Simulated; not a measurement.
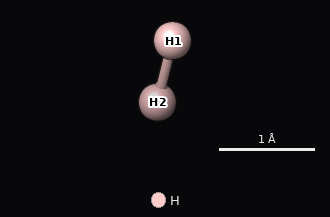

The structure as given in the input (ball-and-stick view, seen at an oblique angle; atoms are numbered from 1 in the order of the input). Bond lengths as drawn: H–H 0.76 Å.

Geometry relaxation, with input and output: H₂

System: H₂.
Method: RKS PBE0-D4/def2-TZVP.

Figures and captions count atoms from 1; the log counts them from 0 in places.

Input file:
```yaml
crystal:
  periodic: [false, false, false]
  atoms:
    - {symbol: H, position_ang: [0.651355, 0.630503, -1.183593]}
    - {symbol: H, position_ang: [0.136973, 0.162515, -1.484863]}
basis:
  gaussian: {orbitals: def2-TZVP}
hamiltonian: {xc: pbe0, dispersion: d4}
relax: {f_tol: 0.005, max_steps: 200}
```

Command:
```bash
dft run in.yaml --threads 4 --pin off --events-out ev --progress --plain --max-ram 9574MiB
```

The program's output:
```
Functional definition: PBE0
  name "PBE0"
  cite "Adamo & Barone, J. Chem. Phys. 110, 6158 (1999) doi:10.1063/1.478522"
  cite "Perdew, Burke & Ernzerhof, Phys. Rev. Lett. 77, 3865 (1996) doi:10.1103/PhysRevLett.77.3865"
  parent pbe
  parameter a = 0.25
  parameter kappa = 0.804
  parameter beta = 0.06672455060314922
  exchange = (1 - a)*pbe_x(kappa = kappa, mu = beta*pi^2/3) + a*exact_x
  correlation = pbe_c(beta = beta)
88 factors; their error is unknown
mean field evaluation 1: about -31.7052 eV, gradient 4.9e0 eV
mean field evaluation 2: about -31.7863 eV, gradient 7.1e-1 eV
mean field evaluation 4: about -31.7862 eV, gradient 5.7e-2 eV
mean field evaluation 8: about -31.7862 eV, gradient 1.6e-5 eV
mean field -31.78621478 eV, -1.1681218476 hartree, gradient 1.6e-5 eV, S^2 0.000000; 0 other end points of the search recorded, 0 dependent functions left out
the calculation of the forces begins
reference -31.78623072 eV, -1.1681224334 hartree; 1, 1 occupied and 11, 11 virtual orbitals, 88 factors
relax step   1: F+E_penalty+E_count = -31.78782625 eV  Δ(F+E_penalty+E_count) = +0.000e0 eV  max|allowed force component| = 2.776e-1 eV/Å  Δτ_max = 0.0000 Å  (15 SCF iters, accepted)
these checks for a lower state are left out or cut short: starts, cluster_reference, orbital_swaps, neighbouring_geometries, increment
88 factors; their error is unknown
mean field evaluation 16: about -31.7887 eV, gradient 8.2e-6 eV
mean field -31.78865275 eV, -1.1682114415 hartree, gradient 8.2e-6 eV, S^2 0.000000; 0 other end points of the search recorded, 0 dependent functions left out
the calculation of the forces begins
reference -31.78866862 eV, -1.1682120245 hartree; 1, 1 occupied and 11, 11 virtual orbitals, 88 factors
relax step   2: F+E_penalty+E_count = -31.79025930 eV  Δ(F+E_penalty+E_count) = -2.433e-3 eV  max|allowed force component| = 2.739e-4 eV/Å  Δτ_max = 0.0059 Å  (18 SCF iters, accepted)
88 factors; their error is unknown
mean field -31.78865275 eV, -1.1682114415 hartree, gradient 8.2e-6 eV, S^2 0.000000; 1 other end points of the search recorded, 0 dependent functions left out
the calculation of the forces begins
reference -31.78866862 eV, -1.1682120245 hartree; 1, 1 occupied and 11, 11 virtual orbitals, 88 factors
Total energy: -31.79027516 eV, -1.1682710639 hartree
Atom 0 at     0.647371     0.626878    -1.185927 Å, force    -0.000274    -0.000249    -0.000160 eV/Å
Atom 1 at     0.140957     0.166140    -1.482529 Å, force     0.000274     0.000249     0.000160 eV/Å
Dipole moment:    -0.000000    -0.000000    -0.000000 e Å
```

Trajectory as extended XYZ (Å, eV, eV/Å), 2 frames, from step=1 to step=2:
```
2
Properties=species:S:1:pos:R:3:forces:R:3 step=1 energy=-31.78783
H     0.6514    0.6305   -1.1836   -0.2776  -0.2525  -0.1626
H     0.1370    0.1625   -1.4849    0.2776   0.2525   0.1626
2
Properties=species:S:1:pos:R:3:forces:R:3 step=2 energy=-31.79026
H     0.6474    0.6269   -1.1859   -0.0003  -0.0002  -0.0002
H     0.1410    0.1661   -1.4825    0.0003   0.0002   0.0002
```

Key numbers:

| quantity | value |
| --- | --- |
| outcome | converged |
| total energy | −31.7903 eV |
| mean-field energy | −31.7887 eV |
| dispersion energy | −0.0016 eV |
| SCF solution under orbital rotations | stable |
| largest force (length of the vector) at the end | under 0.001 eV/Å |
| dipole moment | 0.00 D |
| hardware | 4 threads of Intel Xeon @ 2.50GHz, 15 GiB of memory available, shared host |
| peak memory | 0.42 GiB |

The PBE0-D4/def2-TZVP relaxation behind this (2 atoms in its input) took 0.15 s of wall time on 4 threads of Intel Xeon Platinum 8259CL. The machine was shared, and the program was a development build.
